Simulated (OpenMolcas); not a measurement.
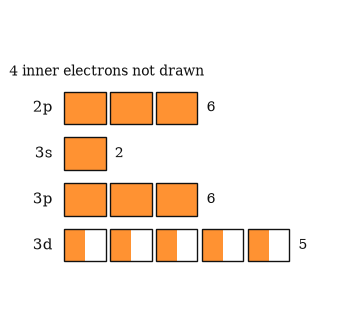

*The outer shells of the leading configuration of the lowest level: a box for each of the 2l + 1 orbitals, shaded by the share of the shell that is filled, with the electron count at the right.*

# Multiconfigurational calculation for Fe³⁺ (part 1 of 2)

Fe³⁺, among 6 point charges of −2 e at 2.37 Å, octahedron (Oh), whose field is part of the energies. Computed at this level: state-averaged CASSCF, active space 5 electrons in the shell 3d, basis ANO-RCC-VTZP, DKH2 scalar Hamiltonian, spin-orbit coupling by RASSI with atomic mean-field integrals (OpenMolcas).

Input file:
```
&GATEWAY
Coord
1

Fe 0.0 0.0 0.0
Basis=ANO-RCC-VTZP
Group=XYZ
NoMove
AngMom=0.0 0.0 0.0
AMFI
XField
3 Angstrom 0
2.370000 0.000000 0.000000 -2.000000
0.000000 2.370000 0.000000 -2.000000
0.000000 0.000000 2.370000 -2.000000
&SEWARD
&RASSCF
FileOrb=start.orb
Symmetry=1
Spin=6
nActEl=5 0 0
Inactive=3 6
Ras2=5 0
CIRoot=1 1 1
SDav=1
CIMx=300
Iter=120 100
PrWF=0.3
OrbListing=Nothing
MaxOrb=0
>>> COPY $Project.JobIph JOB001
&RASSCF
FileOrb=start.orb
Symmetry=1
Spin=4
nActEl=5 0 0
Inactive=3 6
Ras2=5 0
CIRoot=24 24 1
SDav=24
CIMx=300
Iter=120 100
PrWF=0.3
OrbListing=Nothing
MaxOrb=0
>>> COPY $Project.JobIph JOB002
&RASSCF
FileOrb=start.orb
Symmetry=1
Spin=2
nActEl=5 0 0
Inactive=3 6
Ras2=5 0
CIRoot=75 75 1
SDav=75
CIMx=300
Iter=120 100
PrWF=0.3
OrbListing=Nothing
MaxOrb=0
>>> COPY $Project.JobIph JOB003
&RASSI
NrOfJobIphs=3 1 24 75
1
1 2 3 4 5 6 7 8 9 10 11 12 13 14 15 16 17 18 19 20 21 22 23 24
1 2 3 4 5 6 7 8 9 10 11 12 13 14 15 16 17 18 19 20 21 22 23 24 25 26 27
28 29 30 31 32 33 34 35 36 37 38 39 40 41 42 43 44 45 46 47 48 49 50 51
52 53 54 55 56 57 58 59 60 61 62 63 64 65 66 67 68 69 70 71 72 73 74 75
IphNames
JOB001
JOB002
JOB003
EJob
SpinOrbit
DIPRint=1.0
SOCoupling=1000.0
Subsets=2
Property=9
'ANGMOM' 1 'ANGMOM' 2 'ANGMOM' 3 'MLTPL  1' 1 'MLTPL  1' 2 'MLTPL  1' 3
'AMFI' 1 'AMFI' 2 'AMFI' 3
SOProperty=3
'ANGMOM' 1 'ANGMOM' 2 'ANGMOM' 3
```

The file start.orb holds starting orbitals from an earlier step. A driver script formed the levels outside the program, from RASSI's spin-orbit matrix and the active-space energies, averaged over the components of each term or state.

Launched with:
```bash
OMP_NUM_THREADS=1 MOLCAS_MEM=1689 MOLCAS_PROJECT=a pymolcas a.inp > a.log  # once for each step of the input, in one work folder
```

The program's output (extracts):
```
--- SEWARD ---
Basis set label: FE.ANO-RCC...6S5P3D2F1G.

      Electronic valence basis set:
      ------------------
      Associated Effective Charge  26.000000 au
      Associated Actual Charge     26.000000 au
      Nuclear Model: Point charge

      Shell  nPrim  nBasis  Cartesian Spherical Contaminant
         s      21       6        X
         p      15       5        X
         d      10       3                 X
         f       6       2                 X
         g       4       1                 X
                  Relativistic Douglas-Kroll-Hess integrals:
                    - DKH order of Hamiltonian: 2
                    - DKH order of Properties : 0
                  Atomic mean-field integrals
--- RASSCF ---
Wave function specifications:
      -----------------------------

      Number of closed shell electrons          18
      Number of electrons in active shells       5
      Max number of holes in RAS1 space          0
      Max nr of electrons in RAS3 space          0
      Number of inactive orbitals                9
      Number of active orbitals                  5
      Number of secondary orbitals              45
      Spin quantum number                      2.5
      State symmetry                             1
Orbital specifications:
      -----------------------

      Symmetry species                           1   2
                                                ag  au
      Frozen orbitals                            0   0
      Inactive orbitals                          3   6
      Active orbitals                            5   0
      RAS1 orbitals                              0   0
      RAS2 orbitals                              5   0
      RAS3 orbitals                              0   0
      Secondary orbitals                        22  23
      Deleted orbitals                           0   0
      Number of basis functions                 30  29
      Number of CSFs                             1
      Number of root(s) required                 1
      Iter CI   SX   CI       RASSCF       Energy    max ROT     max BLB   max BLB  Level Ln srch  Step   QN
          iter iter root      energy       change     param      element    value   shift minimum  type update
 Nr of preliminary CI iterations:   1
      Total energies have been shifted. Add                -1000.00 au
        1   1    9    1  -277.22840681    0.00E+00   1.61E-01*   4  10 2 -3.81E-01*  0.37   0.00    SX    NO
        2   1    9    1  -277.49755860   -2.69E-01* -2.98E-02    5  11 2  2.28E-01*  0.72   0.00    SX    NO
        3   1    8    1  -277.52234622   -2.48E-02*  1.32E-02    6  12 2 -3.64E-02*  0.62   0.00    SX    NO
        4   1    8    1  -277.52430311   -1.96E-03*  2.44E-03    5  11 2  2.11E-02*  0.66   0.00    SX    NO
        5   1    7    1  -277.52449174   -1.89E-04*  8.62E-04    6  12 2 -3.93E-03*  0.65   0.79    QN   YES
        6   1    7    1  -277.52451132   -1.96E-05*  1.73E-04    4  10 2  3.77E-04*  0.65   1.06    QN   YES
        7   1    5    1  -277.52451168   -3.61E-07* -3.12E-05    5  11 2  1.50E-04*  0.65   1.21    QN   YES
        8   1    4    1  -277.52451170   -1.62E-08* -1.55E-06    6   9 2 -9.01E-06   0.65   1.03    QN   YES
        9   1    3    1  -277.52451170   -1.01E-10   5.62E-07    6   9 2 -1.43E-06   0.65   1.16    QN   YES
      Convergence after  9 iterations
       10   1    3    1  -277.52451170   -2.05E-12   5.62E-07    6  12 2 -1.68E-07   0.65   1.16    QN   YES
      Natural orbitals and occupation numbers for root  1
      sym 1:   1.000000   1.000000   1.000000   1.000000   1.000000
::    RASSCF root number  1 Total energy:  -1277.52451170
--- RASSCF ---
Wave function specifications:
      -----------------------------

      Number of closed shell electrons          18
      Number of electrons in active shells       5
      Max number of holes in RAS1 space          0
      Max nr of electrons in RAS3 space          0
      Number of inactive orbitals                9
      Number of active orbitals                  5
      Number of secondary orbitals              45
      Spin quantum number                      1.5
      State symmetry                             1
Orbital specifications:
      -----------------------

      Symmetry species                           1   2
                                                ag  au
      Frozen orbitals                            0   0
      Inactive orbitals                          3   6
      Active orbitals                            5   0
      RAS1 orbitals                              0   0
      RAS2 orbitals                              5   0
      RAS3 orbitals                              0   0
      Secondary orbitals                        22  23
      Deleted orbitals                           0   0
      Number of basis functions                 30  29
      Number of CSFs                            24
      Number of root(s) required                24
      Iter CI   SX   CI       RASSCF       Energy    max ROT     max BLB   max BLB  Level Ln srch  Step   QN
          iter iter root      energy       change     param      element    value   shift minimum  type update
 Nr of preliminary CI iterations:   1
      Total energies have been shifted. Add                -1000.00 au
        1   1    6    0  -277.30830189    0.00E+00  -1.00E-02    8  16 1 -2.19E-02*  0.65   0.00    SX    NO
        2   1    8    0  -277.30951611   -1.21E-03*  1.37E-03    6  10 2 -1.70E-02*  0.63   0.00    SX    NO
        3   1    7    0  -277.30962610   -1.10E-04*  9.73E-04    7  15 1 -2.11E-03*  0.63   0.00    SX    NO
        4   1    7    0  -277.30963678   -1.07E-05*  1.38E-04    6  10 2 -1.66E-03*  0.63   0.00    SX    NO
        5   1    6    0  -277.30963784   -1.06E-06*  8.81E-05    4  12 1 -2.17E-04*  0.63   0.89    QN   YES
        6   1    5    0  -277.30963796   -1.17E-07*  2.00E-05    4  12 1 -3.39E-05   0.63   1.17    QN   YES
        7   1    4    0  -277.30963796   -3.34E-09  -6.94E-07    6   7 2  1.75E-06   0.63   1.01    QN   YES
      Convergence after  7 iterations
        8   1    4    0  -277.30963796   -7.73E-12  -6.94E-07    6  14 1  5.78E-07   0.63   1.01    QN   YES
      Natural orbitals and occupation numbers for root  1
      sym 1:   1.010921   1.308595   0.683644   0.925592   1.071248
      Natural orbitals and occupation numbers for root  2
      sym 1:   1.010179   1.308418   0.684254   1.072195   0.924954
      Natural orbitals and occupation numbers for root  3
      sym 1:   1.373787   1.005550   1.006030   0.988941   0.625692
::    RASSCF root number  1 Total energy:  -1277.35597846
::    RASSCF root number  2 Total energy:  -1277.35597846
::    RASSCF root number  3 Total energy:  -1277.35597846
::    RASSCF root number  4 Total energy:  -1277.35522298
::    RASSCF root number  5 Total energy:  -1277.35522298
::    RASSCF root number  6 Total energy:  -1277.35522298
::    RASSCF root number  7 Total energy:  -1277.35483023
::    RASSCF root number  8 Total energy:  -1277.35483023
::    RASSCF root number  9 Total energy:  -1277.35459546
::    RASSCF root number 10 Total energy:  -1277.32747873
::    RASSCF root number 11 Total energy:  -1277.32747873
::    RASSCF root number 12 Total energy:  -1277.32747873
::    RASSCF root number 13 Total energy:  -1277.31418498
::    RASSCF root number 14 Total energy:  -1277.31418498
::    RASSCF root number 15 Total energy:  -1277.31418498
::    RASSCF root number 16 Total energy:  -1277.31340104
::    RASSCF root number 17 Total energy:  -1277.31340104
::    RASSCF root number 18 Total energy:  -1277.24091491
::    RASSCF root number 19 Total energy:  -1277.24091491
::    RASSCF root number 20 Total energy:  -1277.24091491
::    RASSCF root number 21 Total energy:  -1277.23982013
::    RASSCF root number 22 Total energy:  -1277.23982013
::    RASSCF root number 23 Total energy:  -1277.23982013
::    RASSCF root number 24 Total energy:  -1277.23945245
--- RASSCF ---
Wave function specifications:
      -----------------------------

      Number of closed shell electrons          18
      Number of electrons in active shells       5
      Max number of holes in RAS1 space          0
      Max nr of electrons in RAS3 space          0
      Number of inactive orbitals                9
      Number of active orbitals                  5
      Number of secondary orbitals              45
      Spin quantum number                      0.5
      State symmetry                             1
Orbital specifications:
      -----------------------

      Symmetry species                           1   2
                                                ag  au
      Frozen orbitals                            0   0
      Inactive orbitals                          3   6
      Active orbitals                            5   0
      RAS1 orbitals                              0   0
      RAS2 orbitals                              5   0
      RAS3 orbitals                              0   0
      Secondary orbitals                        22  23
      Deleted orbitals                           0   0
      Number of basis functions                 30  29
      Number of CSFs                            75
      Number of root(s) required                75
      Iter CI   SX   CI       RASSCF       Energy    max ROT     max BLB   max BLB  Level Ln srch  Step   QN
          iter iter root      energy       change     param      element    value   shift minimum  type update
 Nr of preliminary CI iterations:   1
      Total energies have been shifted. Add                -1000.00 au
        1   1    7    0  -277.18151381    0.00E+00   6.11E-03    5  13 1 -1.31E-02*  0.63   0.00    SX    NO
        2   1    8    0  -277.18194738   -4.34E-04* -8.50E-04    6  10 2 -1.02E-02*  0.62   0.00    SX    NO
        3   1    7    0  -277.18198815   -4.08E-05* -6.31E-04    5  13 1 -1.34E-03*  0.62   0.00    SX    NO
        4   1    7    0  -277.18199228   -4.13E-06* -1.02E-04    6  10 2 -1.04E-03*  0.62   0.00    SX    NO
        5   1    6    0  -277.18199271   -4.31E-07* -5.93E-05    5  13 1 -1.45E-04*  0.62   0.87    QN   YES
        6   1    5    0  -277.18199276   -4.99E-08*  1.53E-05    5  13 1 -2.40E-05   0.62   1.17    QN   YES
        7   1    4    0  -277.18199276   -1.60E-09  -6.43E-07    6  14 1  1.26E-06   0.62   1.02    QN   YES
      Convergence after  7 iterations
        8   1    4    0  -277.18199276   -6.14E-12  -6.43E-07    6  14 1  4.39E-07   0.62   1.02    QN   YES
      Natural orbitals and occupation numbers for root  1
      sym 1:   1.197888   1.202392   1.036522   0.764728   0.798469
      Natural orbitals and occupation numbers for root  2
      sym 1:   1.210172   1.204522   1.026656   0.766171   0.792480
      Natural orbitals and occupation numbers for root  3
      sym 1:   1.198608   1.206060   1.033587   0.796451   0.765294
::    RASSCF root number  1 Total energy:  -1277.28424512
::    RASSCF root number  2 Total energy:  -1277.28424512
::    RASSCF root number  3 Total energy:  -1277.28424512
::    RASSCF root number  4 Total energy:  -1277.28391724
::    RASSCF root number  5 Total energy:  -1277.28354550
::    RASSCF root number  6 Total energy:  -1277.28354550
::    RASSCF root number  7 Total energy:  -1277.28354550
::    RASSCF root number  8 Total energy:  -1277.28351501
::    RASSCF root number  9 Total energy:  -1277.28351501
::    RASSCF root number 10 Total energy:  -1277.28351501
::    RASSCF root number 11 Total energy:  -1277.28333385
::    RASSCF root number 12 Total energy:  -1277.28333385
::    RASSCF root number 13 Total energy:  -1277.28281547
::    RASSCF root number 14 Total energy:  -1277.25422015
::    RASSCF root number 15 Total energy:  -1277.25422015
::    RASSCF root number 16 Total energy:  -1277.25422015
::    RASSCF root number 17 Total energy:  -1277.25094616
::    RASSCF root number 18 Total energy:  -1277.25094616
::    RASSCF root number 19 Total energy:  -1277.24539074
::    RASSCF root number 20 Total energy:  -1277.24539074
::    RASSCF root number 21 Total energy:  -1277.24539074
::    RASSCF root number 22 Total energy:  -1277.24491635
::    RASSCF root number 23 Total energy:  -1277.24255410
::    RASSCF root number 24 Total energy:  -1277.24255410
::    RASSCF root number 25 Total energy:  -1277.24255410
::    RASSCF root number 26 Total energy:  -1277.22843017
::    RASSCF root number 27 Total energy:  -1277.22843017
::    RASSCF root number 28 Total energy:  -1277.22843017
::    RASSCF root number 29 Total energy:  -1277.22787064
::    RASSCF root number 30 Total energy:  -1277.22787064
```

(Continued in part 2.) Outcome of the run: converged.

Timing: the OpenMolcas run behind this took 38 s of wall time on one thread of Arm Neoverse N1. The host was shared with other jobs.
